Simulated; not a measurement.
# CaV2O6 (C2/m):H_O, thermodynamic levels from a 36-atom cell

Aim: at which Fermi levels does H_O in CaV2O6 (C2/m) change its charge? The model is a cell of 36 host atoms with 1 O taken out and 1 H put in.

Main program and level: unnamed code; place-levels on PBEsol runs: charge-transition levels and formation energies with image-charge correction and potential alignment at the atomic sites.

## 1. Starting point

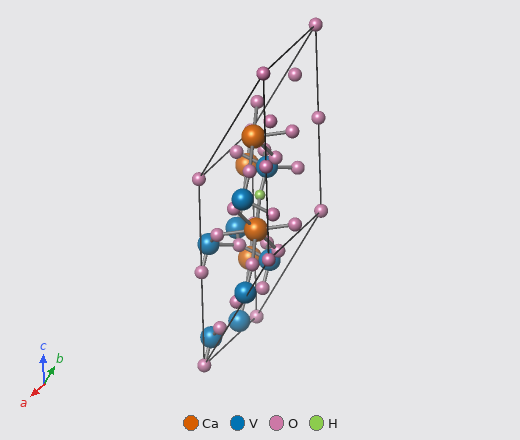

The cell as given, slightly off an axis (calcium orange, vanadium blue, oxygen pink, hydrogen green). Bonds to atoms that aren't drawn are left out. Some periodic images of atoms are drawn too.

The cell holds 36 atoms: 4 Ca, 8 V, 23 O and 1 H. Cell: a = 8.027 Å, b = 11.336 Å, c = 11.018 Å, α = 42.1°, β = 91.6°, γ = 66.9°. It derives from CaV2O6 (space group C2/m). Nearest the centre at fractional (0.320, 0.429, 0.680): H26 at 0.00 Å, V6 at 1.62 Å, Ca4 at 2.31 Å, O22 at 2.69 Å, O16 at 2.74 Å, O13 at 2.74 Å, O18 at 3.12 Å, O32 at 3.28 Å.

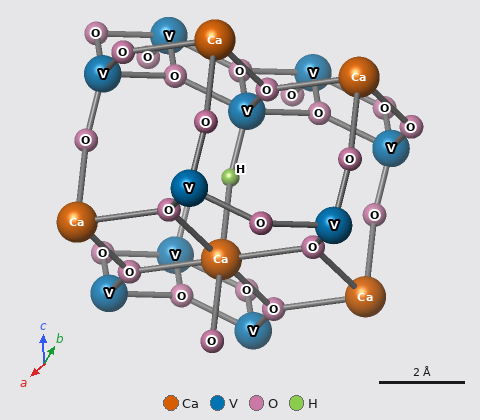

The atoms within 5 Å of the centre.

Known beforehand: the electronic dielectric constant, principal values (3.38, 3.74, 4.53), and the static one, principal values (7.44, 9.29, 17.15), computed on the host (DFPT, PBEsol).

The cell's shortest repeat is 7.2 Å.

## 2. Charge states

Levels follow from differences of total energies between charge states, each relaxed by itself.

Each atom starts 0.05 Å or so off its site in a random direction: a symmetric start keeps its symmetry, and would miss off-centre moves and Jahn–Teller distortions. Forces are taken at one point at (¼, ¼, ¼). The cell holds 1 electron more than the neutral one, with a uniform background that keeps it neutral on the whole.

One state's input; the others differ in charge, spin, start and seed, and in occupations where the table says so.

qm1.relax/input.yaml reads:

```yaml
crystal:
  lattice:
    - [-1.64344367, 3.6165549, 6.97519521]
    - [8.76195476, 0.0, 7.19285456]
    - [10.40539843, 3.6165549, 0.21765935]
  atoms:
    - { symbol: Ca, position: [0.0, 0.0, 0.0] }
    - { symbol: Ca, position: [0.0, 0.0, 0.5] }
    - { symbol: Ca, position: [0.5, 0.5, 0.0] }
    - { symbol: Ca, position: [0.5, 0.5, 0.5] }
    - { symbol: V, position: [0.2146427, 0.46012428, 0.2853573] }
    - { symbol: V, position: [0.2146427, 0.46012428, 0.7853573] }
    - { symbol: V, position: [0.7146427, 0.96012428, 0.2853573] }
    - { symbol: V, position: [0.7146427, 0.96012428, 0.7853573] }
    - { symbol: V, position: [0.2853573, 0.03987572, 0.2146427] }
    - { symbol: V, position: [0.2853573, 0.03987572, 0.7146427] }
    - { symbol: V, position: [0.7853573, 0.53987572, 0.2146427] }
    - { symbol: V, position: [0.7853573, 0.53987572, 0.7146427] }
    - { symbol: O, position: [0.4220635, 0.18158974, 0.0779365] }
    - { symbol: O, position: [0.4220635, 0.18158974, 0.5779365] }
    - { symbol: O, position: [0.9220635, 0.68158974, 0.0779365] }
    - { symbol: O, position: [0.9220635, 0.68158974, 0.5779365] }
    - { symbol: O, position: [0.0779365, 0.31841026, 0.4220635] }
    - { symbol: O, position: [0.0779365, 0.31841026, 0.9220635] }
    - { symbol: O, position: [0.5779365, 0.81841026, 0.4220635] }
    - { symbol: O, position: [0.5779365, 0.81841026, 0.9220635] }
    - { symbol: O, position: [0.24649429, 0.61793273, 0.25350571] }
    - { symbol: O, position: [0.24649429, 0.61793273, 0.75350571] }
    - { symbol: O, position: [0.74649429, 0.11793273, 0.25350571] }
    - { symbol: O, position: [0.74649429, 0.11793273, 0.75350571] }
    - { symbol: O, position: [0.32032474, 0.42870294, 0.17967526] }
    - { symbol: H, position: [0.32032474, 0.42870294, 0.67967526] }
    - { symbol: O, position: [0.82032474, 0.92870294, 0.17967526] }
    - { symbol: O, position: [0.82032474, 0.92870294, 0.67967526] }
    - { symbol: O, position: [0.25350571, 0.88206727, 0.24649429] }
    - { symbol: O, position: [0.25350571, 0.88206727, 0.74649429] }
    - { symbol: O, position: [0.75350571, 0.38206727, 0.24649429] }
    - { symbol: O, position: [0.75350571, 0.38206727, 0.74649429] }
    - { symbol: O, position: [0.17967526, 0.07129706, 0.32032474] }
    - { symbol: O, position: [0.17967526, 0.07129706, 0.82032474] }
    - { symbol: O, position: [0.67967526, 0.57129706, 0.32032474] }
    - { symbol: O, position: [0.67967526, 0.57129706, 0.82032474] }
  host:
    repeats: [1, 1, 1]
    atoms:
      - { symbol: Ca, position: [0.0, 0.0, 0.0] }
      - { symbol: Ca, position: [0.0, 0.0, 0.5] }
      # ... 34 more atoms of the perfect host
total_charge: -1
basis:
  ecutwfc: 420
  xc_grid: 2
hamiltonian:
  xc: pbesol
kpoints:
  mp_grid: { grid: [1, 1, 1], shift: [0.25, 0.25, 0.25] }
scf:
  occupations: { method: fixed }
  max_iter: 60
output:
  forces: true
  charged_corrections:
    epsilon: [[3.38, 0.0, 0.03], [0.0, 4.53, 0.0], [0.03, 0.0, 3.74]]
    static_epsilon: [[7.76, 0.0, 0.7], [0.0, 17.15, 0.0], [0.7, 0.0, 8.97]]
    defect_position: [0.319891, 0.403075, 0.680109]
relax:
  f_tol: 0.02
  max_steps: 80
  random_displacement: { amplitude: 0.05, seed: 2738 }
checkpoint:
  write: "../qm1.relax.run"
  compress: false
  write_wavefunctions: true
  write_every: 100000
```

The run is started by

```
> dft run input.yaml --threads 2 --pin off --max-ram 3768MiB --backend cpu --events-out ev --progress --plain --runs-dir out
```

The run of this state that the levels use, under PBEsol:

qm1.point/input.yaml reads:

```yaml
crystal:
  checkpoint: "../qm1.relax.run"
  host: checkpoint
total_charge: -1
basis:
  ecutwfc: 420
  xc_grid: 2
hamiltonian:
  xc: pbesol
kpoints:
  mp_grid: { grid: [1, 1, 1], shift: [0.25, 0.25, 0.25] }
scf:
  occupations: { method: fixed }
  max_iter: 60
output:
  forces: true
  eigenvalues: true
  charged_corrections:
    epsilon: [[3.38, 0.0, 0.03], [0.0, 4.53, 0.0], [0.03, 0.0, 3.74]]
    static_epsilon: [[7.76, 0.0, 0.7], [0.0, 17.15, 0.0], [0.7, 0.0, 8.97]]
    defect_position: [0.319891, 0.403075, 0.680109]
  eigenstates: { localisation: true }
  populations: true
  band_densities: [{ bands: [v1, v1] }, { bands: [c1, c1] }]
  write_density: true
  write_potential: true
  volumetric_format: npy
checkpoint:
  read: "../qm1.relax.run"
  write: "../qm1.point.run"
  compress: false
  write_wavefunctions: false
  write_every: 100000
```

Relaxations under PBEsol at one point at (¼, ¼, ¼); times on 2 threads of Arm Neoverse V1, shared host:

```csv
charge,moment (μB),occupations,outcome,steps,largest displacement against the far atoms (Å),time
−1,0,fixed,converged,13,0.23,2.8 min
0,1,fixed,converged,9,0.21,2.9 min
+1,0,fixed,converged,11,0.24,91 s
+2,1,fixed,converged,13,0.26,5.7 min
```

Single points under PBEsol at one point at (¼, ¼, ¼); times on 2 threads of Arm Neoverse V1, shared host:

```
charge  moment (μB)  occupations    outcome   time
    −1            0        fixed  converged   11 s
     0            1        fixed  converged   23 s
    +1            0        fixed  converged  8.3 s
    +2            1        fixed  converged   22 s
```

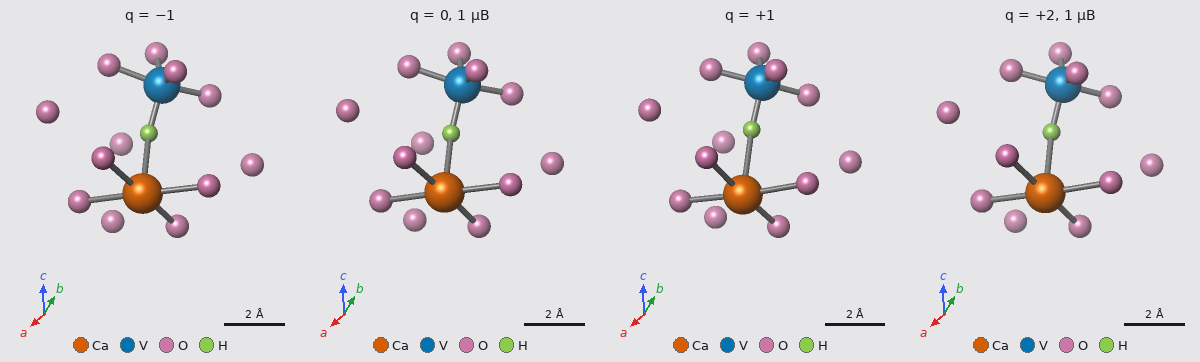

The structures near the centre after relaxation with PBEsol, by charge. Bonds to atoms that aren't drawn are left out.

Distances (Å) from H26 to the nearest atoms after relaxation with PBEsol:

```csv
charge,moment (μB),1.,2.,3.,4.,5.,6.
−1,0,V 1.67,Ca 2.42,O 2.60,O 2.63,O 2.64,O 3.20
0,1,V 1.67,Ca 2.36,O 2.63,O 2.64,O 2.65,O 3.22
+1,0,V 1.64,O 2.45,O 2.48,Ca 2.56,O 2.57,O 3.16
+2,1,V 1.64,O 2.46,O 2.47,Ca 2.50,O 2.59,O 3.14
```

## 3. place-levels, PBEsol

A charged cell interacts with its images and the background, and its potential has another zero than the host's. place-levels removes the first by a point-charge model, screened by the static dielectric constant since the ions have relaxed around the charge, and the second by comparing potentials at atoms far from the defect.

The host is a run of the defect-free crystal in the same cutoffs, grids and k-points, so that basis and sampling errors cancel in part in the differences. Chemical potentials are energies per atom of O (O2 molecule) and H (H2 molecule), run with the same functional and cutoff.

levels.point.yaml reads:

```yaml
host:
  run: host.point.run
states: [qm1.point.run, q0_M1.point.run, qp1.point.run, qp2_M1.point.run]
geometry_from:
  qm1.point.run: qm1.relax.run
  q0_M1.point.run: q0_M1.relax.run
  qp1.point.run: qp1.relax.run
  qp2_M1.point.run: qp2_M1.relax.run
  host.point.run: host.relax.run
chemical_potentials:
  O:
    energy: -558.282649
    dataset: "<sha256 of the dataset>"
  H:
    energy: -15.609288
    dataset: "<sha256 of the dataset>"
```

The run is started by

```
> dft place-levels levels.point.yaml -- --threads 2 --pin off --max-ram 3768MiB
```

Numbers of over 12 decimals in the logs are rounded to 6 here.

What it wrote:

```text
[... repeated set-up lines and file paths are left out, and long positions are rounded to six places ...]
(+2/+1) 0.000 eV above the valence edge (-0.062 eV without the band-filling correction), 2.850 eV under the conduction edge
(+1/0) 2.218 eV above the valence edge, 0.632 eV under the conduction edge
(0/-1) 3.011 eV above the valence edge (+3.200 eV without the band-filling correction), in the conduction band
formation energy of charge +2: +1.539 eV with the Fermi level at the valence edge
formation energy of charge +1: +1.539 eV with the Fermi level at the valence edge
formation energy of charge 0: +3.757 eV with the Fermi level at the valence edge
formation energy of charge -1: +6.768 eV with the Fermi level at the valence edge
  edges by pbesol of host.levels_from (<dir>), its mesh sampled to repeats of 8.03 Å (the valence edge +0.072 eV and the conduction edge -0.046 eV from those of the host's own run), gap 2.850 eV; the host is sampled to repeats of 8.03 Å
  the defect's cells are sampled to repeats of 8.03 Å, like sampling
  charge +2: -43214.5853 eV with its correction of -0.070 eV, at epsilon [[7.76, 0, 0.7], [0, 17.15, 0], [0.7, 0, 8.97]], aligned at sites: -0.4435 eV, mean over 24 atomic sites at or beyond 3.62 Å from the host's site at [0.3205, 0.4290, 0.6795] by the [...]
  charge +1: -43211.0732 eV with its correction of +0.026 eV, at epsilon [[7.76, 0, 0.7], [0, 17.15, 0], [0.7, 0, 8.97]], aligned at sites: -0.1780 eV, mean over 24 atomic sites at or beyond 3.62 Å from the host's site at [0.3205, 0.4290, 0.6795] by the [...]
  charge 0: +0.000 eV for its dipole among its images, -0.009 omitted
  charge -1: -43198.5067 eV with its correction of +0.096 eV, at epsilon [[7.76, 0, 0.7], [0, 17.15, 0], [0.7, 0, 8.97]], aligned at sites: +0.1082 eV, mean over 24 atomic sites at or beyond 3.62 Å from the host's site at [0.3205, 0.4290, 0.6795] by the [...]
  of states[3] (qp2_M1.point.run): how wide its charge is, is not read beside other atoms or cores, and a band state would take no correction. [...]
  of states[2] (qp1.point.run): how wide its charge is, is not read beside other atoms or cores, and a band state would take no correction. [...]
  of states[1] (q0_M1.point.run): its alignment with the host at atomic sites is doubtful: the mean over the far sites moves by +0.1411 eV from their farther parts to their nearer, more than 0.05 eV. [...]
  of states[0] (qm1.point.run): how wide its charge is, is not read beside other atoms or cores, and a band state would take no correction. [...]
Finding the band edges on the unit cell
scf.lower_state_search is light: the run mostly follows only what its SCF or, in some runs, a test of equal spin channels shows. [...]
Engine: dft, aarch64-unknown-linux-gnu
Pseudopotentials: kind: paw
[...]
SCF iter   2: F=—  HF=-21875.948240 eV  |F-HF|=—  |Δ(HF+E_count)|=   3.65e-3  Δρ=1.60e-2  dr2=7.61e-1  ethr=4.47e-4  ⟨swp⟩=2.0  Hψ=289  notcnv=0  defer=28
SCF iter   3: F=—  HF=-21875.857863 eV  |F-HF|=—  |Δ(HF+E_count)|=   9.04e-2  Δρ=3.01e-3  dr2=1.65e-2  ethr=4.47e-4  ⟨swp⟩=2.0  Hψ=235  notcnv=0  defer=29
SCF iter   4: F=—  HF=-21875.855686 eV  |F-HF|=—  |Δ(HF+E_count)|=   2.18e-3  Δρ=1.06e-3  dr2=3.29e-3  ethr=1.15e-5  ⟨swp⟩=2.0  Hψ=244  notcnv=0  defer=32
SCF iter   5: F=—  HF=-21875.855540 eV  |F-HF|=—  |Δ(HF+E_count)|=   1.46e-4  Δρ=4.76e-4  dr2=4.97e-4  ethr=2.28e-6  ⟨swp⟩=2.0  Hψ=212  notcnv=0  defer=32
SCF iter   6: F=—  HF=-21875.855674 eV  |F-HF|=—  |Δ(HF+E_count)|=   1.34e-4  Δρ=1.29e-4  dr2=5.89e-5  ethr=3.45e-7  ⟨swp⟩=2.0  Hψ=219  notcnv=0  defer=29
SCF iter   7: F=—  HF=-21875.855702 eV  |F-HF|=—  |Δ(HF+E_count)|=   2.71e-5  Δρ=9.36e-5  dr2=2.98e-5  ethr=4.09e-8  ⟨swp⟩=2.0  Hψ=252  notcnv=0  defer=24
SCF iter   8: F=—  HF=-21875.855705 eV  |F-HF|=—  |Δ(HF+E_count)|=   3.17e-6  Δρ=5.66e-5  dr2=8.45e-6  ethr=2.07e-8  ⟨swp⟩=2.0  Hψ=228  notcnv=0  defer=24
SCF iter   9: F=—  HF=-21875.855705 eV  |F-HF|=—  |Δ(HF+E_count)|=   2.58e-7  Δρ=1.25e-5  dr2=6.00e-7  ethr=5.87e-9  ⟨swp⟩=2.0  Hψ=237  notcnv=0  defer=24
SCF iter  10: F=—  HF=-21875.855705 eV  |F-HF|=—  |Δ(HF+E_count)|=   5.27e-7  Δρ=5.22e-6  dr2=1.05e-7  ethr=4.16e-10  ⟨swp⟩=2.0  Hψ=228  notcnv=0  defer=24
SCF iter  11: F=-21875.855706 eV  HF=-21875.855706 eV  |F-HF|=7.32e-9  |Δ(HF+E_count)|=   5.76e-8  Δρ=1.89e-6  dr2=1.34e-8  ethr=6.94e-11  ⟨swp⟩=8.5  Hψ=651  notcnv=0
SCF 1 converged in 11 iterations: F = -21875.855706 eV  dr2 = 1.34e-8
[...]
NSCF: frozen V_eff on 112 k-points
NSCF: frozen V_eff on 112 k-points
[...]
SCF converged after 11 iterations
Free energy (F): -21875.855706 eV
Harris-Foulkes:  -21875.855706 eV  (|F-HF|=7.32e-9)
Internal energy: -21875.855706 eV  (E = F + TS)
E sigma→0 (E₀):  -21875.855706 eV
Fermi energy:    3.502012 eV
--- Per-component energies (eV) ---
  E_band       = -1795.779836
  E_kinetic    = 3993.940672
  E_local      = -14668.768341  (includes V_loc(G=0)·N_el)
  E_nonlocal   = 509.533041
  E_hartree    = 5906.030261
  E_xc         = -1660.621400
  E_vxc        = -2117.101122  (∫ρ·V_xc dr)
  E_paw        = -7833.280181  (= ΣΔE_a)
  E_vpaw       = -1325.465292  (= ΣTr[D̂ρ^β])
  E_aug_tail   = 0.030253  (compensation charges beyond the density's cutoff)
  E_ewald      = -8123.979770
  E_core_change = 1.259760  (= ΣΔE_core)
  E_smearing   = -0.000000  (= −TS)
  E_closure    = -0.000000  (closes the sum)
  Σ components = -21875.855706   (vs F -21875.855706, Δ=0.00e0)
  [band-id]    e_kinetic+e_local+e_nonlocal+2·e_hartree+e_vxc+e_vpaw+e_augmentation_tail = -1795.770267   (vs E_band -1795.779836, Δ=9.57e-3)
--- Band table (eV) ---
  k-point 0: bands = ["-59.8741", "-59.8694", "-59.8645", "-59.8623", [... 82 left out ...] "9.1322", "9.2283", "9.4276", "9.6622"]
  k-point 1: bands = ["-59.8741", "-59.8694", "-59.8645", "-59.8623", [... 82 left out ...] "9.1660", "9.1956", "9.4474", "9.4502"]
  band table: 90 of 90 bands, residual norms ≤ 1.0e-3 eV; checked for missing levels (by up to 9 random probe vectors, on a GPU possibly others besides, in at most 1 round, or by a solve in the whole basis): settled at every k-point
Analysis tables were printed to stdout; those that stand in <dir> are files there too
```

Elapsed: 4.5 min, on 2 threads of Arm Neoverse V1, shared host.

Reading the cycles: dr2 is the Hartree energy of the density residual (eV), the measure of convergence; HF is the Harris–Foulkes estimate of the energy, which meets the free energy F at convergence.

Levels between the charges placed, in eV above the valence top:

```
        gap (eV)  (+2/+1)  (+1/0)  (0/−1)
PBEsol      2.85     0.00    2.22    3.01
```

Corrections by state:

```csv
charge,moment (μB),image terms and alignment (eV),band filling (eV),ε used,"over the lowest of its charge, as the program ranks them, band filling apart (eV)"
+2,1.0,-0.070,-0.062,"principal values (7.44, 9.29, 17.15)",0.000
+1,0.0,0.026,-,"principal values (7.44, 9.29, 17.15)",0.000
0,1.0,0.000,-,-,0.000
−1,0.0,0.096,-0.189,"principal values (7.44, 9.29, 17.15)",0.000
```

From the program's caveats on the states, each cut to its opening words:

- charge +2 (1 μB), +1, −1: how wide its charge is, is not read beside other atoms or cores, and a band state would take no correction
- charge +2 (1 μB): a band-filling correction moves a carrier to the host's band edge, which changes its energy by -0.062 eV
- charge +2 (1 μB): its alignment with the host at atomic sites is doubtful: the mean over the far sites moves by +0.2736 eV from their farther parts to their nearer, more than [...]
- charge +2 (1 μB): the far atoms show a dipole or second moment of the defect's charge, for which the correction takes or leaves out 0.094 eV: further moments aren't read, and [...]
- charge 0 (1 μB): its alignment with the host at atomic sites is doubtful: the mean over the far sites moves by +0.1411 eV from their farther parts to their nearer, more than [...]
- charge −1: a band-filling correction moves a carrier to the host's band edge, which changes its energy by -0.189 eV
- charge −1: its alignment with the host at atomic sites is doubtful: the mean over the far sites moves by +0.0723 eV from their farther parts to their nearer, more than [...]
- charge −1: the far atoms show a dipole or second moment of the defect's charge, for which the correction takes or leaves out 0.074 eV: further moments aren't read, and [...]

Chemical potentials of the elements' reference phases, run alike. Formation energy by charge state (elemental references; gap 2.85 eV):

| charge | at valence top (eV) | at conduction bottom (eV) | correction included (eV) |
| --- | --- | --- | --- |
| +2 | 1.54 | 7.24 | -0.13 |
| +1 | 1.54 | 4.39 | 0.03 |
| 0 | 3.76 | 3.76 | 0.00 |
| −1 | 6.77 | 3.92 | -0.09 |

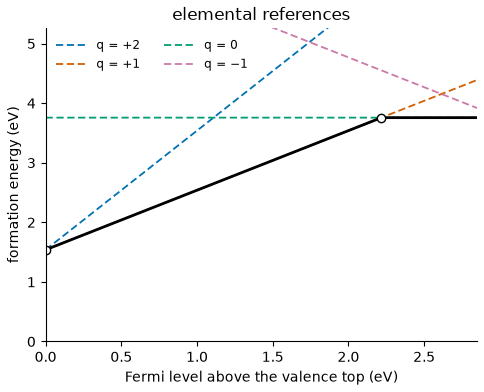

Formation energy against Fermi level; the thick line follows the lowest charge state and circles mark the transition levels.

The charge transition levels (eV, zero at the valence-band top of the host):

|  | conduction bottom | valence top |
| --- | --- | --- |
| H_O | 2.85 | 0.00 |

|  | level | energy (eV) |
| --- | --- | --- |
| H_O | (+2/+1) | 0.00 |
| H_O | (+1/0) | 2.22 |
| H_O | (0/−1) | 3.01 |

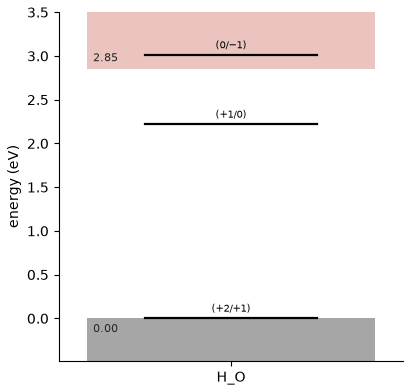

Charge transition levels. Shaded: valence and conduction bands.

## 4. Summary of results

- gap of the host: 2.85 eV (PBEsol)
- level (plus 2/plus 1): 0.00 eV above the valence top (-0.06 eV above the valence top without the band-filling term)
- level (plus 1/0): 2.22 eV above the valence top
- level (0/minus 1): 3.01 eV above the valence top, past the conduction bottom (3.20 eV above the valence top without the band-filling term)
- lowest of the charges placed, just above the valence top (0.02 eV): +1
- lowest of the charges placed, just below the conduction bottom (0.02 eV): 0
- lowest formation energy at mid-gap of the charges run, elemental references: 2.96 eV

Of the charges placed (−1, 0, +1 and +2), the lowest changes at 2.22 eV (+1/0) above the valence top, in a gap of 2.85 eV. States placed: +2 at 1 μB; +1 at 0 μB; 0 at 1 μB; −1 at 0 μB. Other spin states or structures, where not listed, weren't placed. The program finds carriers beyond a band edge of the host and adds a band-filling term at charge −1 (-0.19 eV) and +2 (-0.06 eV); steps to such a charge show no bound level, and a defect level inside a band would be read the same way. H is taken at its element; compounds, which aren't counted here, bound the chemical potentials and would shift these formation energies. Charge −1 ran without spin polarisation alone, with filled and empty levels under 1 eV apart; a triplet, if lower, would move its levels. The program doubts the alignment of potentials for at least one state, a sign that the cell is small. Keep in mind: one k-point off the zone centre stands for the whole zone; the images are only 7.2 Å apart; PBEsol makes the gap too small and tends to spread out bound carriers; where a gas molecule sets a chemical potential or the host's formation energy, its binding is uncorrected.

[Logs are printed without paths, hosts, clocks, repeated set-up lines and the standing remarks that a program may print on its own settings, such as how far it seeks lower states.]

[Hosts, paths, dates, database ids (printed as entryN), source tags and the programs' standing remarks are cut or masked in the printed files.]

[Where a table of states has a column of steps, it counts the stored structures, which are thinned; the runs took as many ionic steps or more.]

[A defect's name tells the site on which it was built; relaxed atoms can leave that site.]

[For some hosts the program warned that the k-mesh of the response run may be too coarse for force constants and the static dielectric constant; such warnings are not shown here.]
